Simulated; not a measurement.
# The band structure of MoSe₂

MoSe₂ (space group P6₃/mmc, No. 194), a = 3.288 Å and c = 12.900 Å. These bands were taken from a PBEsol calculation by the program (a plane-wave cutoff of 420 eV and 9 × 9 × 2 k-points). Dots are the computed points. Zero is the top of the valence band.

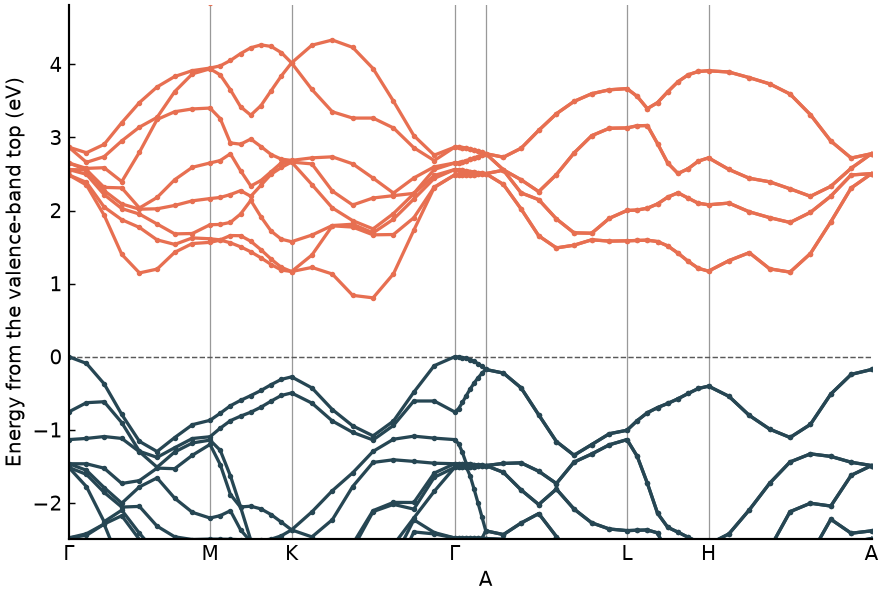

On the lines shown, the highest filled state is at Γ, the lowest empty one between K and Γ (about 50 % of the way from K). That makes an indirect gap of 0.81 eV. Vertical transitions start at 1.44 eV, at K. PBEsol as a rule gives too small a gap, so the measured one is probably larger. The run leaves out spin–orbit coupling, which splits some of these bands by up to a few tenths of an eV.

| point | highest filled (eV) | lowest empty (eV) | difference (eV) |
| --- | --- | --- | --- |
| Γ | 0.00 | 2.49 | 2.49 |
| M | −0.87 | 1.57 | 2.43 |
| K | −0.27 | 1.17 | 1.44 |
| A | −0.17 | 2.50 | 2.68 |
| L | −1.00 | 1.59 | 2.59 |
| H | −0.40 | 1.17 | 1.57 |

Measured cost of the runs behind these results (PBEsol, MoSe2, 6 atoms, k-mesh 9×9×2, cutoff 420 eV), all on 4 threads of Arm Neoverse V2, shared host:

| run | dense mesh | wall time |
| --- | --- | --- |
| SCF | – | 2.5 s |
| SCF, dense-mesh levels and bands, from a saved state | 18×18×4 | 11 s |
